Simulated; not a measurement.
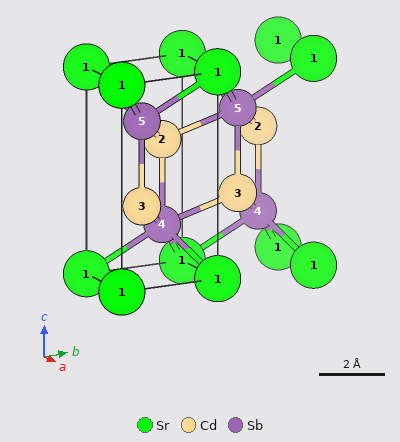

Figure 1. The starting structure (ball-and-stick view of the cell of the calculation, repeated 1 × 2 × 1, seen slightly off an axis; atoms are numbered from 1 in the order of the input). An atom can appear more than once, as a periodic image. Near neighbours in the periodic cell (some may lie outside the picture): Sr has 6 Sb at 2.82 Å; Cd has 4 Sb at 2.58 to 2.64 Å; Sb has 4 Cd at 2.58 to 2.64 Å and 3 Sr at 2.82 Å.

Geometry relaxation of SrCd$_{2}$Sb$_{2}$ (part 1 of 2)

- system: SrCd$_{2}$Sb$_{2}$ (P-3m1, 5 atoms in the cell)
- method: DFT PBEsol, scalar-relativistic, plane waves, PAW, no spin polarisation

The structure derives from an entry of the Crystallography Open Database. It belongs to a series of runs on one base structure; here: relaxed at 60 GPa. Figures and captions count atoms from 1; the log counts them from 0 in places.

### Input
```yaml
crystal:
  lattice:
    - [4.1858519618, 0.0, 0.0]
    - [-2.0929259809, 3.6250541354, 0.0]
    - [0.0, 0.0, 6.4404231026]
  atoms:
    - { symbol: Sr, position: [0.0, 0.0, 0.0] }
    - { symbol: Cd, position: [0.3333333333, 0.6666666667, 0.6360335021] }
    - { symbol: Cd, position: [0.6666666667, 0.3333333333, 0.3639664979] }
    - { symbol: Sb, position: [0.3333333333, 0.6666666667, 0.2254504165] }
    - { symbol: Sb, position: [0.6666666667, 0.3333333333, 0.7745495835] }
basis:
  ecutwfc: 420
kpoints:
  mp_grid: { grid: [12, 12, 6] }
hamiltonian:
  xc: pbesol
scf:
  occupations: { method: gaussian, width: 0.1 }
output:
  forces: true
  stress: true
  eigenvalues: true
  write_density: true
  write_potential: true
  elf: true
  volumetric_format: npy
relax:
  adjacent_minimum: "off"
  f_tol: 0.008
  max_steps: 50
  cell: { stress_tol: 0.08, p_target: 60.0 }
```

Hardware: 1 thread of Arm Neoverse V1, 24 GiB of memory available, shared host.

Command:
```bash
dft run input.yaml --threads 1 --pin off --max-ram 2560MiB --backend cpu --events-out ev --progress --plain --runs-dir out
```

### Log
```
Engine: dft, aarch64-unknown-linux-gnu
Pseudopotentials: kind: paw
Pseudopotential: Sr, paw, valence charge 10, recommended cutoff 420 eV (normal), Sr.paw
Pseudopotential: Cd, paw, valence charge 20, recommended cutoff 420 eV (normal), Cd.paw
Pseudopotential: Sb, paw, valence charge 15, recommended cutoff 420 eV (normal), Sb.paw
Functional definition: PBEsol
  exchange = pbesol_x
  correlation = pbesol_c
Crystal: 5 atoms, lattice volume = 97.727 Å³
Basis set: ecut = 420 eV, 1911 PW (Γ), exchange–correlation on 60×60×90 points (8 copies of the dense FFT grid, shifted against one another)
Bands: 48, of which v1, the nominal top of the filled ones, is band 40 counted from 1 (39 counted from 0)
Symmetry: 12 space group operations
Space group: P-3m1 (ITA 164), of the structure as read, at distance tolerance 4.6e-5 Å
k-points: 100 of 864
Non-local potential: Sr, projectors of the file, l = 0: 3, l = 1: 2, l = 2: 2
Non-local potential: Cd, projectors of the file, l = 0: 3, l = 1: 2, l = 2: 2, l = 3: 1
Non-local potential: Sb, projectors of the file, l = 0: 2, l = 1: 2, l = 2: 2, l = 3: 2
PAW form: soft (Blöchl's): semilocal exchange-correlation on the pseudo side does not see the compensation charge
PAW frozen core: Sr, regenerated for the run's functional, and the local potential with it (the file was generated under x = pbe(κ = 0.804, μ = 0.2195149727645171), c = pbe(β = 0.06672455060314922))
PAW frozen core: Cd, regenerated for the run's functional, and the local potential with it (the file was generated under x = pbe(κ = 0.804, μ = 0.2195149727645171), c = pbe(β = 0.06672455060314922))
PAW frozen core: Sb, regenerated for the run's functional, and the local potential with it (the file was generated under x = pbe(κ = 0.804, μ = 0.2195149727645171), c = pbe(β = 0.06672455060314922))
PAW one-centre angular grid: Sr, 110 points (default); XC on 64 Gauss nodes
PAW one-centre angular grid: Cd, 590 points (default); XC on 64 Gauss nodes
PAW one-centre angular grid: Sb, 590 points (default); XC on 64 Gauss nodes
Initial density: superposition of atomic densities (neutral atoms: chi_scale 0, normalization atom), corrected by the library's trained network
Initial wavefunctions: pseudopotential atomic-orbital guess
Functional: x = pbesol(κ = 0.804, μ = 0.12345679012345678), c = pbesol(β = 0.046)
SCF iter   1: F=—  HF=-32674.254506 eV  |F-HF|=—  |Δ(HF+E_count)|=         —  Δρ=5.25e-3  dr2=2.22e-2  ethr=1.77e-3  ⟨swp⟩=8.8  Hψ=21869  notcnv=0  defer=2
preconditioner: auto → Resta (q_TF=auto, 2.639 Å⁻¹)  ε∞=3.3  [insulator: Δε(μ)=0.209 eV  Ē_g=19.410 eV  σ=0.100 eV  W_gap=0.66  n_scr=34 (ndim 8)  ℏωp=29.6 eV  f_vac=0.017  D(μ)=0.04/eV (n_scr^D=0)  ε∞_Penn≈3.3]
SCF iter   2: F=—  HF=-32674.249053 eV  |F-HF|=—  |Δ(HF+E_count)|=   5.45e-3  Δρ=1.53e-3  dr2=1.58e-3  ethr=2.78e-5  ⟨swp⟩=3.0  Hψ=9847  notcnv=0  defer=3
SCF iter   3: F=—  HF=-32674.248758 eV  |F-HF|=—  |Δ(HF+E_count)|=   2.95e-4  Δρ=5.34e-4  dr2=1.57e-4  ethr=1.98e-6  ⟨swp⟩=2.0  Hψ=7717  notcnv=0  defer=3
SCF iter   4: F=—  HF=-32674.248778 eV  |F-HF|=—  |Δ(HF+E_count)|=   1.95e-5  Δρ=1.34e-4  dr2=1.30e-5  ethr=1.96e-7  ⟨swp⟩=2.0  Hψ=6668  notcnv=0  defer=3
SCF iter   5: F=—  HF=-32674.248763 eV  |F-HF|=—  |Δ(HF+E_count)|=   1.48e-5  Δρ=3.55e-5  dr2=1.12e-6  ethr=1.63e-8  ⟨swp⟩=3.0  Hψ=7877  notcnv=0  defer=3
SCF iter   6: F=—  HF=-32674.248763 eV  |F-HF|=—  |Δ(HF+E_count)|=   4.90e-8  Δρ=1.07e-5  dr2=1.16e-7  ethr=1.25e-10  ⟨swp⟩=15.2  Hψ=39083  notcnv=0
SCF iter   7: F=-32674.248763 eV  HF=-32674.248763 eV  |F-HF|=6.95e-10  |Δ(HF+E_count)|=   5.14e-9  Δρ=2.02e-6  dr2=4.74e-9  ethr=1.25e-10  ⟨swp⟩=9.1  Hψ=30555  notcnv=0
SCF 1 converged in 7 iterations: F = -32674.248763 eV  dr2 = 4.74e-9
  greatest PAW one-centre occupation: 1.000 electrons in one spin orbital (limit 2), on the Cd atom at site 2 (counted from 0), in its partial waves of l = 0
relax step   1: F+E_penalty+E_count = -32674.24876278 eV  Δ(F+E_penalty+E_count) = +0.000e0 eV  max|allowed force component| = 4.676e-1 eV/Å  Δτ_max = 0.0000 Å  P = +45.287 GPa  Ω = 97.727 Å³  (7 SCF iters, dr2 threshold 1.00e-7 eV, accepted)
Crystal: 5 atoms, lattice volume = 86.294 Å³
Basis set: ecut = 420 eV, 1725 PW (Γ), exchange–correlation on 60×60×90 points (8 copies of the dense FFT grid, shifted against one another)
Initial density: handed on by an earlier stage of this run
Initial wavefunctions: those handed on with the density
iter 1 solved again at ethr=7.51e-4 eV; its pass at ethr=3.10e-3 eV (dr2=6.01e-1 eV) is discarded
SCF iter   1: F=—  HF=-32670.177972 eV  |F-HF|=—  |Δ(HF+E_count)|=         —  Δρ=1.33e-2  dr2=6.06e-1  ethr=7.51e-4  ⟨swp⟩=1.0  Hψ=26129  notcnv=0
preconditioner: auto → Kerker (q_TF=auto, 2.694 Å⁻¹)  [metal: Δε(μ)=0.069 eV  Ē_g=19.858 eV  σ=0.100 eV  W_gap=0.36  n_scr=22 (ndim 8)  ℏωp=31.5 eV  f_vac=0.009  D(μ)=0.25/eV (n_scr^D=0)]
SCF iter   2: F=—  HF=-32670.098199 eV  |F-HF|=—  |Δ(HF+E_count)|=   7.98e-2  Δρ=7.76e-3  dr2=2.82e-1  ethr=7.51e-4  ⟨swp⟩=2.0  Hψ=5591  notcnv=0
SCF iter   3: F=—  HF=-32670.036916 eV  |F-HF|=—  |Δ(HF+E_count)|=   6.13e-2  Δρ=2.20e-3  dr2=2.44e-2  ethr=3.53e-4  ⟨swp⟩=2.7  Hψ=6228  notcnv=0  defer=69
SCF iter   4: F=—  HF=-32670.031884 eV  |F-HF|=—  |Δ(HF+E_count)|=   5.03e-3  Δρ=9.52e-4  dr2=1.43e-3  ethr=3.05e-5  ⟨swp⟩=2.0  Hψ=5362  notcnv=0  defer=69
SCF iter   5: F=—  HF=-32670.031619 eV  |F-HF|=—  |Δ(HF+E_count)|=   2.65e-4  Δρ=3.18e-4  dr2=1.67e-4  ethr=1.79e-6  ⟨swp⟩=2.0  Hψ=6369  notcnv=0  defer=69
SCF iter   6: F=—  HF=-32670.031595 eV  |F-HF|=—  |Δ(HF+E_count)|=   2.41e-5  Δρ=9.89e-5  dr2=1.31e-5  ethr=2.08e-7  ⟨swp⟩=2.7  Hψ=7284  notcnv=0  defer=69
SCF iter   7: F=—  HF=-32670.031596 eV  |F-HF|=—  |Δ(HF+E_count)|=   9.80e-7  Δρ=3.86e-5  dr2=1.60e-6  ethr=1.63e-8  ⟨swp⟩=2.0  Hψ=7770  notcnv=0  defer=69
SCF iter   8: F=-32670.031596 eV  HF=-32670.031596 eV  |F-HF|=2.25e-8  |Δ(HF+E_count)|=   2.43e-7  Δρ=9.71e-6  dr2=7.87e-8  ethr=6.25e-10  ⟨swp⟩=15.0  Hψ=39428  notcnv=0
SCF 2 converged in 8 iterations: F = -32670.031596 eV  dr2 = 7.87e-8
relax step   2: F+E_penalty+E_count = -32670.03159636 eV  Δ(F+E_penalty+E_count) = +4.217e0 eV  max|allowed force component| = 3.567e-1 eV/Å  Δτ_max = 0.0828 Å  P = +76.874 GPa  Ω = 86.294 Å³  energy of the carried Pulay correction = +4.077e-3 eV  (8 SCF iters, dr2 threshold 5.00e-7 eV, accepted)
Crystal: 5 atoms, lattice volume = 91.847 Å³
Basis set: ecut = 420 eV, 1761 PW (Γ), exchange–correlation on 60×60×90 points (8 copies of the dense FFT grid, shifted against one another)
iter 1 solved again at ethr=1.96e-4 eV; its pass at ethr=3.10e-3 eV (dr2=1.57e-1 eV) is discarded
SCF iter   1: F=—  HF=-32672.424224 eV  |F-HF|=—  |Δ(HF+E_count)|=         —  Δρ=6.61e-3  dr2=1.59e-1  ethr=1.96e-4  ⟨swp⟩=1.1  Hψ=22085  notcnv=0
preconditioner: auto → Resta (q_TF=auto, 2.666 Å⁻¹)  ε∞=3.4  [insulator: Δε(μ)=0.209 eV  Ē_g=19.824 eV  σ=0.100 eV  W_gap=0.67  n_scr=22 (ndim 8)  ℏωp=30.5 eV  f_vac=0.017  D(μ)=0.05/eV (n_scr^D=0)  ε∞_Penn≈3.4]
SCF iter   2: F=—  HF=-32672.388012 eV  |F-HF|=—  |Δ(HF+E_count)|=   3.62e-2  Δρ=2.45e-3  dr2=7.81e-3  ethr=1.96e-4  ⟨swp⟩=2.6  Hψ=6892  notcnv=0
SCF iter   3: F=—  HF=-32672.385706 eV  |F-HF|=—  |Δ(HF+E_count)|=   2.31e-3  Δρ=9.85e-4  dr2=7.82e-4  ethr=9.76e-6  ⟨swp⟩=2.3  Hψ=5817  notcnv=0
SCF iter   4: F=—  HF=-32672.385455 eV  |F-HF|=—  |Δ(HF+E_count)|=   2.50e-4  Δρ=2.51e-4  dr2=3.48e-5  ethr=9.77e-7  ⟨swp⟩=2.6  Hψ=7523  notcnv=0
SCF iter   5: F=—  HF=-32672.385454 eV  |F-HF|=—  |Δ(HF+E_count)|=   1.23e-6  Δρ=5.74e-5  dr2=2.60e-6  ethr=4.34e-8  ⟨swp⟩=2.2  Hψ=8529  notcnv=0
SCF iter   6: F=-32672.385455 eV  HF=-32672.385455 eV  |F-HF|=6.34e-8  |Δ(HF+E_count)|=   8.72e-7  Δρ=1.54e-5  dr2=2.88e-7  ethr=6.25e-10  ⟨swp⟩=13.3  Hψ=39188  notcnv=0
SCF 3 converged in 6 iterations: F = -32672.385455 eV  dr2 = 2.88e-7
relax step   3: F+E_penalty+E_count = -32672.38545480 eV  Δ(F+E_penalty+E_count) = -2.354e0 eV  max|allowed force component| = 9.156e-2 eV/Å  Δτ_max = 0.0280 Å  P = +58.928 GPa  Ω = 91.847 Å³  energy of the carried Pulay correction = +2.035e-3 eV  (6 SCF iters, dr2 threshold 5.00e-7 eV, accepted)
Crystal: 5 atoms, lattice volume = 91.461 Å³
iter 1 solved again at ethr=1.01e-6 eV; its pass at ethr=3.10e-3 eV (dr2=8.06e-4 eV) is discarded
SCF iter   1: F=—  HF=-32672.243318 eV  |F-HF|=—  |Δ(HF+E_count)|=         —  Δρ=4.87e-4  dr2=7.71e-4  ethr=1.01e-6  ⟨swp⟩=3.0  Hψ=22518  notcnv=0
preconditioner: auto → Resta (q_TF=auto, 2.668 Å⁻¹)  ε∞=3.4  [insulator: Δε(μ)=0.216 eV  Ē_g=19.730 eV  σ=0.100 eV  W_gap=0.74  n_scr=22 (ndim 8)  ℏωp=30.6 eV  f_vac=0.015  D(μ)=0.06/eV (n_scr^D=0)  ε∞_Penn≈3.4]
SCF iter   2: F=—  HF=-32672.243137 eV  |F-HF|=—  |Δ(HF+E_count)|=   1.82e-4  Δρ=2.21e-4  dr2=5.79e-5  ethr=9.64e-7  ⟨swp⟩=2.0  Hψ=5352  notcnv=0
SCF iter   3: F=—  HF=-32672.243129 eV  |F-HF|=—  |Δ(HF+E_count)|=   7.10e-6  Δρ=7.66e-5  dr2=6.08e-6  ethr=7.23e-8  ⟨swp⟩=2.7  Hψ=8134  notcnv=0
SCF iter   4: F=-32672.243127 eV  HF=-32672.243127 eV  |F-HF|=1.05e-7  |Δ(HF+E_count)|=   2.00e-6  Δρ=2.25e-5  dr2=3.04e-7  ethr=6.25e-10  ⟨swp⟩=10.9  Hψ=40534  notcnv=0
SCF 4 converged in 4 iterations: F = -32672.243127 eV  dr2 = 3.04e-7
relax step   4: F+E_penalty+E_count = -32672.24312730 eV  Δ(F+E_penalty+E_count) = +1.423e-1 eV  max|allowed force component| = 4.783e-2 eV/Å  Δτ_max = 0.0043 Å  P = +59.950 GPa  Ω = 91.461 Å³  energy of the carried Pulay correction = +2.173e-3 eV  (4 SCF iters, dr2 threshold 5.00e-7 eV, accepted)
Crystal: 5 atoms, lattice volume = 91.422 Å³
iter 1 solved again at ethr=2.38e-8 eV; its pass at ethr=3.10e-3 eV (dr2=1.90e-5 eV) is discarded
SCF iter   1: F=—  HF=-32672.228850 eV  |F-HF|=—  |Δ(HF+E_count)|=         —  Δρ=1.44e-4  dr2=1.36e-5  ethr=2.38e-8  ⟨swp⟩=3.0  Hψ=22867  notcnv=0
preconditioner: auto → Resta (q_TF=auto, 2.668 Å⁻¹)  ε∞=3.4  [insulator: Δε(μ)=0.212 eV  Ē_g=19.735 eV  σ=0.100 eV  W_gap=0.72  n_scr=22 (ndim 8)  ℏωp=30.6 eV  f_vac=0.015  D(μ)=0.05/eV (n_scr^D=0)  ε∞_Penn≈3.4]
SCF iter   2: F=—  HF=-32672.228852 eV  |F-HF|=—  |Δ(HF+E_count)|=   1.89e-6  Δρ=7.73e-5  dr2=3.41e-6  ethr=1.70e-8  ⟨swp⟩=1.9  Hψ=5275  notcnv=0
SCF iter   3: F=-32672.228851 eV  HF=-32672.228851 eV  |F-HF|=8.10e-9  |Δ(HF+E_count)|=   9.55e-7  Δρ=7.42e-6  dr2=3.63e-8  ethr=1.79e-10  ⟨swp⟩=10.8  Hψ=39067  notcnv=0
SCF 5 converged in 3 iterations: F = -32672.228851 eV  dr2 = 3.63e-8
relax step   5: F+E_penalty+E_count = -32672.22885078 eV  Δ(F+E_penalty+E_count) = +1.428e-2 eV  max|allowed force component| = 1.618e-2 eV/Å  Δτ_max = 0.0023 Å  P = +60.012 GPa  Ω = 91.422 Å³  energy of the carried Pulay correction = +2.187e-3 eV  (3 SCF iters, dr2 threshold 1.43e-7 eV, accepted)
Crystal: 5 atoms, lattice volume = 91.430 Å³
iter 1 solved again at ethr=1.18e-8 eV; its pass at ethr=3.10e-3 eV (dr2=9.47e-6 eV) is discarded
SCF iter   1: F=—  HF=-32672.231799 eV  |F-HF|=—  |Δ(HF+E_count)|=         —  Δρ=1.06e-4  dr2=7.29e-6  ethr=1.18e-8  ⟨swp⟩=3.0  Hψ=22893  notcnv=0
preconditioner: auto → Resta (q_TF=auto, 2.668 Å⁻¹)  ε∞=3.4  [insulator: Δε(μ)=0.212 eV  Ē_g=19.737 eV  σ=0.100 eV  W_gap=0.72  n_scr=22 (ndim 8)  ℏωp=30.6 eV  f_vac=0.015  D(μ)=0.06/eV (n_scr^D=0)  ε∞_Penn≈3.4]
SCF iter   2: F=—  HF=-32672.231802 eV  |F-HF|=—  |Δ(HF+E_count)|=   2.84e-6  Δρ=5.93e-5  dr2=1.69e-6  ethr=9.11e-9  ⟨swp⟩=2.0  Hψ=5067  notcnv=0
SCF iter   3: F=—  HF=-32672.231802 eV  |F-HF|=—  |Δ(HF+E_count)|=   2.08e-7  Δρ=1.22e-5  dr2=1.16e-7  ethr=2.11e-9  ⟨swp⟩=2.0  Hψ=6399  notcnv=0
SCF iter   4: F=-32672.231802 eV  HF=-32672.231802 eV  |F-HF|=7.42e-10  |Δ(HF+E_count)|=   1.89e-8  Δρ=2.50e-6  dr2=3.71e-9  ethr=2.04e-11  ⟨swp⟩=11.4  Hψ=34222  notcnv=0
SCF 6 converged in 4 iterations: F = -32672.231802 eV  dr2 = 3.71e-9
relax step   6: F+E_penalty+E_count = -32672.23180187 eV  Δ(F+E_penalty+E_count) = -2.951e-3 eV  max|allowed force component| = 6.553e-3 eV/Å  Δτ_max = 0.0028 Å  P = +60.004 GPa  Ω = 91.430 Å³  energy of the carried Pulay correction = +2.185e-3 eV  (4 SCF iters, dr2 threshold 1.64e-8 eV, accepted)
Initial wavefunctions: pseudopotential atomic-orbital guess (no wavefunctions were taken with the density)
iter 1 solved again at ethr=5.91e-7 eV; its pass at ethr=3.10e-3 eV (dr2=4.73e-4 eV) is discarded
SCF iter   1: F=—  HF=-32672.229524 eV  |F-HF|=—  |Δ(HF+E_count)|=         —  Δρ=1.33e-4  dr2=2.55e-6  ethr=5.91e-7  ⟨swp⟩=3.1  Hψ=33740  notcnv=0
SCF iter   2: F=—  HF=-32672.229525 eV  |F-HF|=—  |Δ(HF+E_count)|=   1.70e-6  Δρ=6.43e-5  dr2=7.12e-7  ethr=3.19e-9  ⟨swp⟩=2.0  Hψ=8803  notcnv=0
SCF iter   3: F=—  HF=-32672.229526 eV  |F-HF|=—  |Δ(HF+E_count)|=   3.93e-7  Δρ=1.70e-5  dr2=4.96e-8  ethr=8.90e-10  ⟨swp⟩=2.0  Hψ=6190  notcnv=0
SCF iter   4: F=—  HF=-32672.229526 eV  |F-HF|=—  |Δ(HF+E_count)|=   2.23e-8  Δρ=1.67e-6  dr2=7.02e-10  ethr=6.19e-11  ⟨swp⟩=2.1  Hψ=8646  notcnv=0
SCF iter   5: F=-32672.229526 eV  HF=-32672.229526 eV  |F-HF|=7.28e-12  |Δ(HF+E_count)|=  7.02e-10  Δρ=3.77e-7  dr2=6.68e-11  ethr=1.00e-12  ⟨swp⟩=9.1  Hψ=27710  notcnv=0
SCF 7 converged in 5 iterations: F = -32672.229526 eV  dr2 = 6.68e-11
relax step   7: F+E_penalty+E_count = -32672.22952569 eV  Δ(F+E_penalty+E_count) = +2.276e-3 eV  max|allowed force component| = 6.770e-3 eV/Å  Δτ_max = 0.0000 Å  P = +60.008 GPa  Ω = 91.430 Å³  stress off target by 2.95e-2 GPa  SCF on the basis re-selected at this cell (its energy is not comparable with the rows above)  (5 SCF iters)
```

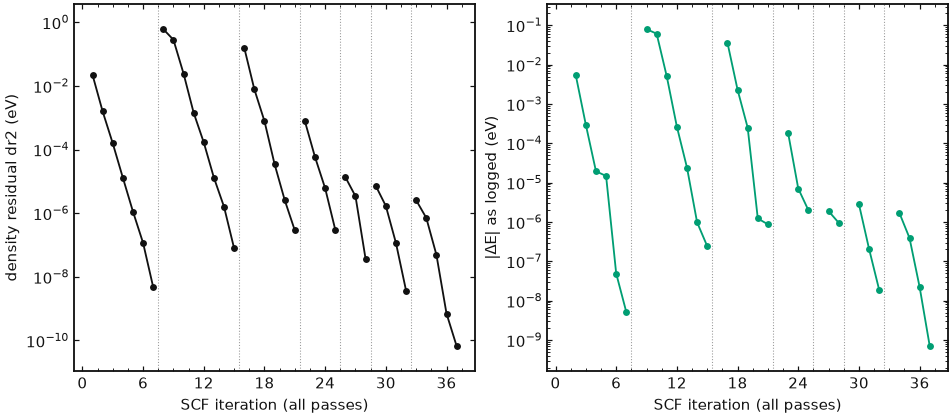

Figure 2. Convergence of the self-consistent field: density residual dr2 and size of the energy change against the SCF iteration. The dotted lines part the SCF passes of the relaxation: geometry steps, rejected trials and re-solves on a re-selected basis. The 7 passes take 3 to 8 iterations each, 37 in all.

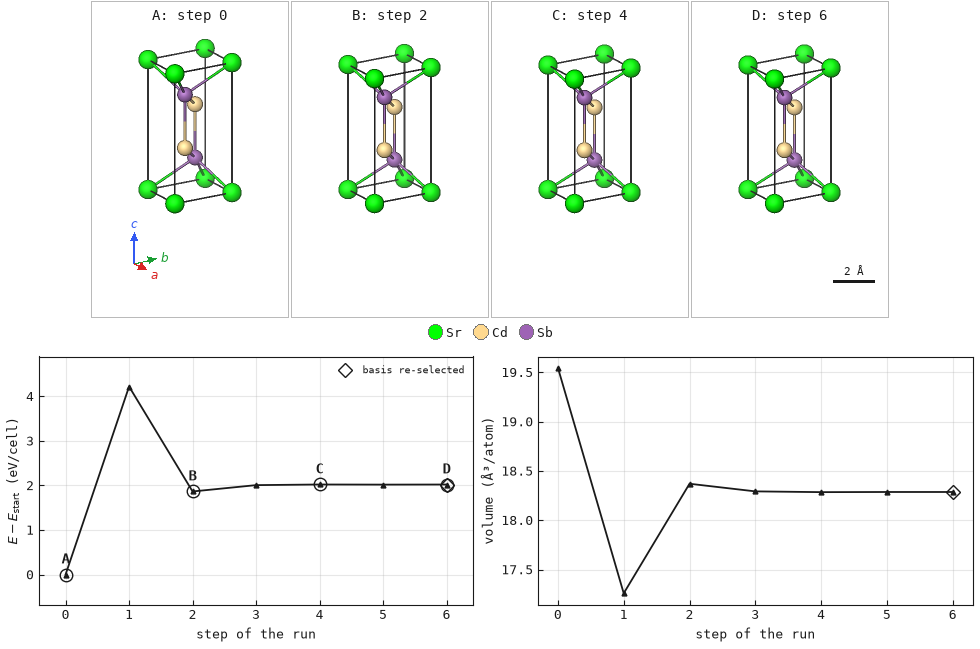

Figure 3. Frames of the relaxation (ball-and-stick view of the cell of the calculation, seen slightly off an axis) above the curves, on which the letters mark them (the first geometry is step 0 here and step 1 in the log).

Cost: the run behind this (5 atoms in its input) took 4.1 min of wall time on one thread of Arm Neoverse V1. The machine was shared, and the program was a development build.
